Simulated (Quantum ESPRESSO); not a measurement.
# Collinear magnetic orders of MnCoO3 with Quantum ESPRESSO

Aim: find out which collinear order of MnCoO3 costs least.

Method: PBE with U = 3.5 eV on Co d and U = 4 eV on Mn d (ortho-atomic projectors); plane waves with GBRV 1.5 PBE potentials, no spin-orbit coupling, in Quantum ESPRESSO 7.5.

## (1) The structure

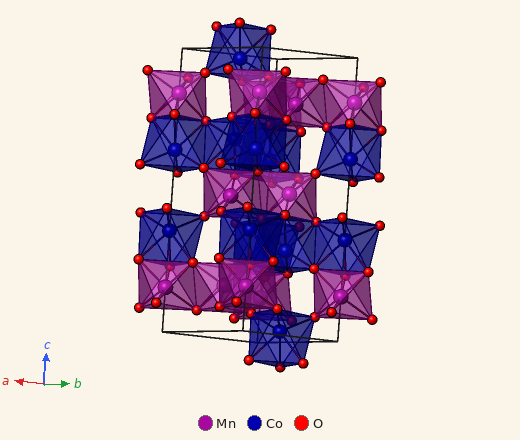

Start, viewed from a free direction; manganese purple, cobalt blue, oxygen red. This picture shows the conventional cell, with its axes. Some periodic images of atoms are drawn too.

The cell comes from Materials Project 2023-11-01, a database of computed structures, and need not be the stable phase.

## (2) Start 1: ferro ++++

The signs are those of the starting moments on the seeded atoms, the atoms that are given a moment.

File pw.in:

```
&CONTROL
  calculation = 'scf'
  prefix = 'pwscf'
  outdir = './tmp'
  pseudo_dir = './pseudo'
  disk_io = 'nowf'
/
&SYSTEM
  ibrav = 0
  celldm(1) = 8
  nat = 10
  ntyp = 3
  ecutwfc = 40
  ecutrho = 280
  nbnd = 72
  occupations = 'smearing'
  smearing = 'fd'
  degauss = 0.00367493
  nspin = 2
  starting_magnetization(1) = 0.3
  starting_magnetization(2) = 0.1765
  starting_magnetization(3) = 0
/
&ELECTRONS
  conv_thr = 2d-08
  electron_maxstep = 150
  mixing_beta = 0.3
/
ATOMIC_SPECIES
Mn     54.9380 mn_pbe_v1.5.uspp.F.UPF
Co     58.9332 co_pbe_v1.2.uspp.F.UPF
O      15.9990 o_pbe_v1.2.uspp.F.UPF
CELL_PARAMETERS alat
   0.5817905606227    0.3358969367921    1.0813843777135
  -0.5817905606227    0.3358969367921    1.0813843777135
   0.0000000000000   -0.6717938735842    1.0813843777135
ATOMIC_POSITIONS crystal
Mn      0.1579004700    0.1579004700    0.1579004700
Mn      0.8420995300    0.8420995300    0.8420995300
Co      0.3575765300    0.3575765300    0.3575765300
Co      0.6424234700    0.6424234700    0.6424234700
O       0.9468011200    0.5611167400    0.2256569800
O       0.2256569800    0.9468011200    0.5611167400
O       0.5611167400    0.2256569800    0.9468011200
O       0.0531988800    0.4388832600    0.7743430200
O       0.4388832600    0.7743430200    0.0531988800
O       0.7743430200    0.0531988800    0.4388832600
K_POINTS automatic
6 6 6 0 0 0
HUBBARD {ortho-atomic}
U Mn-3d 4.0000
U Co-3d 3.5000
```

Run with:

```console
$ OMP_NUM_THREADS=1 mpirun -n 4 pw.x -nk 4 -in pw.in > pw.out
```

Log:

```text
Program PWSCF v.7.5 starts

     Message from routine setup:
     using ibrav=0 with symmetry is DISCOURAGED, use correct ibrav instead

     K-points division:     npool     =       4
     Subspace diagonalization in iterative solution of the eigenvalue problem:

     G-vector sticks info
     --------------------
     sticks:   dense  smooth     PW     G-vecs:    dense   smooth      PW
     Sum        1885    1083    331                51401    22277    3769

     Using Slab Decomposition

     bravais-lattice index     =            0
     lattice parameter (alat)  =       8.0000  a.u.
     unit-cell volume          =     649.1933 (a.u.)^3
     number of atoms/cell      =           10
     number of atomic types    =            3
     number of electrons       =       100.00
     number of Kohn-Sham states=           72
     kinetic-energy cutoff     =      40.0000  Ry
     charge density cutoff     =     280.0000  Ry
     scf convergence threshold =      2.0E-08
     mixing beta               =       0.3000
     number of iterations used =            8  plain     mixing
     Exchange-correlation= SLA  PW   PBE  PBE
                           (   1   4   3   4   0   0   0)
     Hubbard projectors: ortho-atomic
     Hubbard parameters of DFT+U (Dudarev formulation) in eV:
     U(Mn-3d) =  4.0000
     U(Co-3d) =  3.5000

     Internal variables: lda_plus_u =T, lda_plus_u_kind = 0

     Internal variables: orbital_resolved =F, hub_pot_fix =F, apply_U = F

     celldm(1)=   8.000000  celldm(2)=   0.000000  celldm(3)=   0.000000
     celldm(4)=   0.000000  celldm(5)=   0.000000  celldm(6)=   0.000000

     crystal axes: (cart. coord. in units of alat)
               a(1) = (   0.581791   0.335897   1.081384 )
               a(2) = (  -0.581791   0.335897   1.081384 )
               a(3) = (   0.000000  -0.671794   1.081384 )

     reciprocal axes: (cart. coord. in units 2 pi/alat)
               b(1) = (  0.859416  0.496184  0.308247 )
               b(2) = ( -0.859416  0.496184  0.308247 )
               b(3) = ( -0.000000 -0.992368  0.308247 )

     PseudoPot. # 1 for Mn read from file:
     mn_pbe_v1.5.uspp.F.UPF
     Pseudo is Ultrasoft + core correction, Zval = 15.0
     Generated by new atomic code, or converted to UPF format
     Using radial grid of  859 points,  6 beta functions with:
                l(1) =   0
                l(2) =   0
                l(3) =   1
                l(4) =   1
                l(5) =   2
                l(6) =   2
     Q(r) pseudized with  8 coefficients,  rinner =    0.950   0.950   0.950
                                                       0.950   0.950

     PseudoPot. # 2 for Co read from file:
     co_pbe_v1.2.uspp.F.UPF
     Pseudo is Ultrasoft + core correction, Zval = 17.0
     Generated by new atomic code, or converted to UPF format
     Using radial grid of  863 points,  6 beta functions with:
                l(1) =   0
                l(2) =   0
                l(3) =   1
                l(4) =   1
                l(5) =   2
                l(6) =   2
     Q(r) pseudized with  8 coefficients,  rinner =    1.200   1.200   1.200
                                                       1.200   1.200

     PseudoPot. # 3 for O  read from file:
     o_pbe_v1.2.uspp.F.UPF
     Pseudo is Ultrasoft + core correction, Zval =  6.0
     Generated by new atomic code, or converted to UPF format
     Using radial grid of  737 points,  5 beta functions with:
                l(1) =   0
                l(2) =   0
                l(3) =   1
                l(4) =   1
                l(5) =   2
     Q(r) pseudized with  8 coefficients,  rinner =    0.900   0.900   0.900
                                                       0.900   0.900

     atomic species   valence    mass     pseudopotential
     Mn               15.00    54.93800     Mn( 1.00)
     Co               17.00    58.93320     Co( 1.00)
     O                 6.00    15.99900     O ( 1.00)

     Starting magnetic structure
     atomic species   magnetization
     Mn              0.300
     Co              0.176
     O               0.000

      6 Sym. Ops., with inversion, found

   Cartesian axes

     site n.     atom                  positions (alat units)
         1        Mn     tau(   1) = (  -0.0000000   0.0000000   0.5122533  )
         2        Mn     tau(   2) = (   0.0000000   0.0000000   2.7318998  )
         3        Co     tau(   3) = (  -0.0000000   0.0000000   1.1600330  )
         4        Co     tau(   4) = (  -0.0000000  -0.0000000   2.0841201  )
         5        O      tau(   5) = (   0.2243875   0.3549100   1.8746607  )
         6        O      tau(   6) = (  -0.4195549   0.0168703   1.8746607  )
         7        O      tau(   7) = (   0.1951673  -0.3717803   1.8746607  )
         8        O      tau(   8) = (  -0.2243875  -0.3549100   1.3694924  )
         9        O      tau(   9) = (  -0.1951673   0.3717803   1.3694924  )
        10        O      tau(  10) = (   0.4195549  -0.0168703   1.3694924  )

     number of k points=    40  Fermi-Dirac smearing, width (Ry)=  0.0037
                       cart. coord. in units 2pi/alat
        k(    1) = (   0.0000000   0.0000000   0.0000000), wk =   0.0046296
        k(    2) = (  -0.0000000  -0.1653946   0.0513745), wk =   0.0277778
        k(    3) = (  -0.0000000  -0.3307893   0.1027490), wk =   0.0277778
        k(    4) = (   0.0000000   0.4961839  -0.1541234), wk =   0.0138889
        k(    5) = (  -0.1432360  -0.0826973   0.1027490), wk =   0.0277778
        [... 35 further k-points ...]

     Dense  grid:    51401 G-vectors     FFT dimensions: (  60,  60,  60)

     Smooth grid:    22277 G-vectors     FFT dimensions: (  45,  45,  45)

     Check: negative core charge=   -0.000042
     Generating pointlists ...
     new r_m :   0.1849 (alat units)  1.4795 (a.u.) for type    1
     new r_m :   0.1936 (alat units)  1.5485 (a.u.) for type    2
     new r_m :   0.1849 (alat units)  1.4795 (a.u.) for type    3

     Initial potential from superposition of free atoms

     starting charge      96.9998, renormalised to     100.0000

     STARTING HUBBARD OCCUPATIONS:

     =================== HUBBARD OCCUPATIONS ===================
     ------------------------ ATOM    1 ------------------------
     Tr[ns(  1)] (up, down, total) =   5.00000  0.00000  5.00000
     Atomic magnetic moment for atom   1 =   5.00000
     [... lines left out ...]
     ------------------------ ATOM    2 ------------------------
     Tr[ns(  2)] (up, down, total) =   5.00000  0.00000  5.00000
     Atomic magnetic moment for atom   2 =   5.00000
     [... lines left out ...]
     ------------------------ ATOM    3 ------------------------
     Tr[ns(  3)] (up, down, total) =   5.00000  2.00000  7.00000
     Atomic magnetic moment for atom   3 =   3.00000
     [... lines left out ...]
     ------------------------ ATOM    4 ------------------------
     Tr[ns(  4)] (up, down, total) =   5.00000  2.00000  7.00000
     Atomic magnetic moment for atom   4 =   3.00000
     [... lines left out ...]
     Number of occupied Hubbard levels =   24.0000

     Atomic wfc used for Hubbard projectors are orthogonalized

     Starting wfcs are   76 randomized atomic wfcs

     Self-consistent Calculation

     iteration #  1     ecut=    40.00 Ry     beta= 0.30
     Davidson diagonalization with overlap
     ethr =  1.00E-02,  avg # of iterations =  4.3

     =================== HUBBARD OCCUPATIONS ===================
     ------------------------ ATOM    1 ------------------------
     Tr[ns(  1)] (up, down, total) =   4.82590  0.28508  5.11098
     Atomic magnetic moment for atom   1 =   4.54083
     [... lines left out ...]
     ------------------------ ATOM    2 ------------------------
     Tr[ns(  2)] (up, down, total) =   4.82590  0.28508  5.11098
     Atomic magnetic moment for atom   2 =   4.54083
     [... lines left out ...]
     ------------------------ ATOM    3 ------------------------
     Tr[ns(  3)] (up, down, total) =   4.86909  0.25559  5.12468
     Atomic magnetic moment for atom   3 =   4.61349
     [... lines left out ...]
     ------------------------ ATOM    4 ------------------------
     Tr[ns(  4)] (up, down, total) =   4.86909  0.25559  5.12468
     Atomic magnetic moment for atom   4 =   4.61349
     [... lines left out ...]
     Number of occupied Hubbard levels =   20.4713

     total energy              =   -1208.87185764 Ry
     estimated scf accuracy    <      13.01812077 Ry

     total magnetization       =    19.69 Bohr mag/cell
     absolute magnetization    =    19.69 Bohr mag/cell

     iteration #  2     ecut=    40.00 Ry     beta= 0.30
     Davidson diagonalization with overlap
     ethr =  1.00E-02,  avg # of iterations =  2.0

     total energy              =   -1209.20249196 Ry
     estimated scf accuracy    <      44.29812175 Ry

     total magnetization       =     0.00 Bohr mag/cell
     absolute magnetization    =     4.21 Bohr mag/cell

     iteration #  3     ecut=    40.00 Ry     beta= 0.30
     Davidson diagonalization with overlap
     ethr =  1.00E-02,  avg # of iterations =  1.6

     total energy              =   -1212.24101359 Ry
     estimated scf accuracy    <       1.24050172 Ry

     total magnetization       =    15.76 Bohr mag/cell
     absolute magnetization    =    15.82 Bohr mag/cell

     [... further iterations left out ...]

     iteration # 19     ecut=    40.00 Ry     beta= 0.30
     Davidson diagonalization with overlap
     ethr =  4.71E-10,  avg # of iterations =  1.0

     total energy              =   -1212.74416322 Ry
     estimated scf accuracy    <       0.00000030 Ry

     total magnetization       =    12.00 Bohr mag/cell
     absolute magnetization    =    12.73 Bohr mag/cell

     iteration # 20     ecut=    40.00 Ry     beta= 0.30
     Davidson diagonalization with overlap
     ethr =  2.96E-10,  avg # of iterations =  2.0

     total energy              =   -1212.74416396 Ry
     estimated scf accuracy    <       0.00000015 Ry

     total magnetization       =    12.00 Bohr mag/cell
     absolute magnetization    =    12.73 Bohr mag/cell

     iteration # 21     ecut=    40.00 Ry     beta= 0.30
     Davidson diagonalization with overlap
     ethr =  1.49E-10,  avg # of iterations =  1.5

     total energy              =   -1212.74416427 Ry
     estimated scf accuracy    <       0.00000006 Ry

     total magnetization       =    12.00 Bohr mag/cell
     absolute magnetization    =    12.73 Bohr mag/cell

     iteration # 22     ecut=    40.00 Ry     beta= 0.30
     Davidson diagonalization with overlap
     ethr =  5.57E-11,  avg # of iterations =  2.0

     Magnetic moment per site  (integrated on atomic sphere of radius R)
     atom   1 (R=0.185)  charge= 11.7043  magn=  2.8754
     atom   2 (R=0.185)  charge= 11.7043  magn=  2.8754
     atom   3 (R=0.194)  charge= 14.2653  magn=  2.4878
     atom   4 (R=0.194)  charge= 14.2653  magn=  2.4878
     atom   5 (R=0.185)  charge=  5.2758  magn= -0.0117
     atom   6 (R=0.185)  charge=  5.2758  magn= -0.0117
     atom   7 (R=0.185)  charge=  5.2758  magn= -0.0117
     atom   8 (R=0.185)  charge=  5.2758  magn= -0.0117
     atom   9 (R=0.185)  charge=  5.2758  magn= -0.0117
     atom  10 (R=0.185)  charge=  5.2758  magn= -0.0117

     End of self-consistent calculation

     =================== HUBBARD OCCUPATIONS ===================
     ------------------------ ATOM    1 ------------------------
     Tr[ns(  1)] (up, down, total) =   4.16499  0.86161  5.02660
     Atomic magnetic moment for atom   1 =   3.30339
     [... lines left out ...]
     ------------------------ ATOM    2 ------------------------
     Tr[ns(  2)] (up, down, total) =   4.16499  0.86161  5.02660
     Atomic magnetic moment for atom   2 =   3.30339
     [... lines left out ...]
     ------------------------ ATOM    3 ------------------------
     Tr[ns(  3)] (up, down, total) =   4.92164  2.28915  7.21079
     Atomic magnetic moment for atom   3 =   2.63249
     [... lines left out ...]
     ------------------------ ATOM    4 ------------------------
     Tr[ns(  4)] (up, down, total) =   4.92164  2.28915  7.21079
     Atomic magnetic moment for atom   4 =   2.63249
     [... lines left out ...]
     Number of occupied Hubbard levels =   24.4748

     [... lines left out ...]
     the Fermi energy is    11.8232 ev

!    total energy              =   -1212.74416449 Ry
     estimated scf accuracy    <       0.00000002 Ry
     smearing contrib. (-TS)   =      -0.00000009 Ry
     internal energy E=F+TS    =   -1212.74416439 Ry

     The total energy is F=E-TS. E is the sum of the following terms:
     one-electron contribution =    -666.46320696 Ry
     hartree contribution      =     386.28606839 Ry
     xc contribution           =    -162.56305907 Ry
     ewald contribution        =    -770.45047673 Ry
     Hubbard energy            =       0.44650999 Ry

     total magnetization       =    12.00 Bohr mag/cell
     absolute magnetization    =    12.73 Bohr mag/cell

     convergence has been achieved in  22 iterations

=------------------------------------------------------------------------------=
   JOB DONE.
=------------------------------------------------------------------------------=
```

Wall time 2.6 min (4 MPI ranks of Intel Xeon Platinum 8488C (Sapphire Rapids), shared host); peak memory 0.91 GiB.

Spin moment in the atom's sphere by atom:

| atom | spin moment in the atom's sphere (μB) |
| --- | --- |
| Mn1 | 2.88 |
| Mn2 | 2.88 |
| Co3 | 2.49 |
| Co4 | 2.49 |
| O5 | -0.01 |
| O6 | -0.01 |
| O7 | -0.01 |
| O8 | -0.01 |
| O9 | -0.01 |
| O10 | -0.01 |

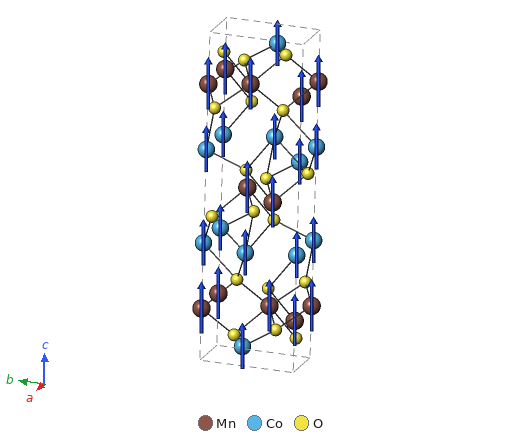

Spin moment in the atom's sphere as arrows, the longest 2.88 μB. Up and down stand for the sign. Arrows give size and sign along the axis of quantisation, drawn up and down the page. Bonds to atoms that aren't drawn are left out. Some periodic images of atoms are drawn too.

This step gave:

| Quantity | Value |
| --- | --- |
| smearing term TS | 1.29e-6 eV |
| magnetization | 12 μB |
| absolute magnetization | 12.73 μB |
| final state | ferromagnetic |

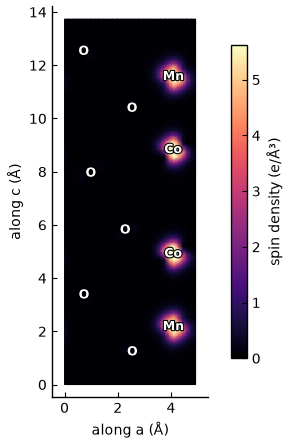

Spin density in the ac plane of the conventional cell at fractional y = 0.000, with atoms of Mn and Co and O within 0.2 Å of it. The map starts off the cell's origin, so that atoms lie inside it.

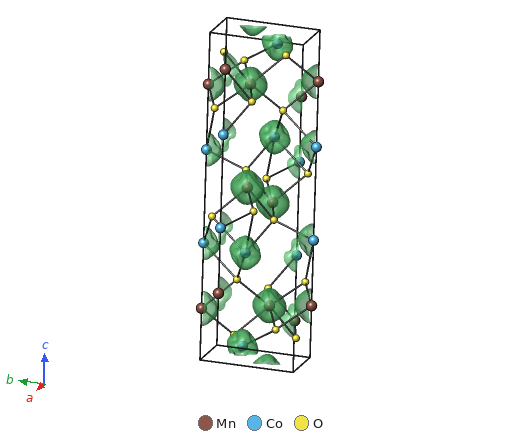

Surface of spin density = 0.57 e/Å³, which holds about 70 % of the integral of its size. Bonds to atoms that aren't drawn are left out.

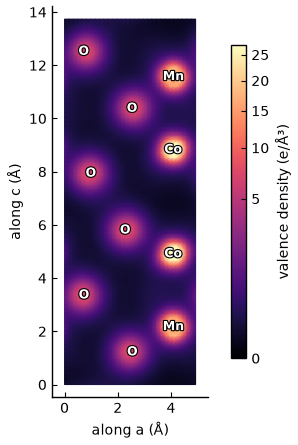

Valence density in the ac plane of the conventional cell at fractional y = 0.000, with atoms of Mn and Co and O within 0.2 Å of it. It is the smooth field of the valence electrons, not physical close to the nuclei. The map starts off the cell's origin, so that atoms lie inside it. The colour scale is stretched toward low values.

(Continued in part 2 of 3.)

[Logs and program files are shortened in this print: banners, set-up blocks, solver, clock and traceback lines can be left out without a mark of their own.]

[Logs are printed without paths, hosts, clocks, repeated set-up lines and the standing remarks that a program may print on its own settings, such as how far it seeks lower states.]

[Hosts, paths, dates, database ids (printed as entryN), source tags and the programs' standing remarks are cut or masked in the printed files.]

[Where a cell is said to come from a database of computed structures, the database is the Materials Project.]
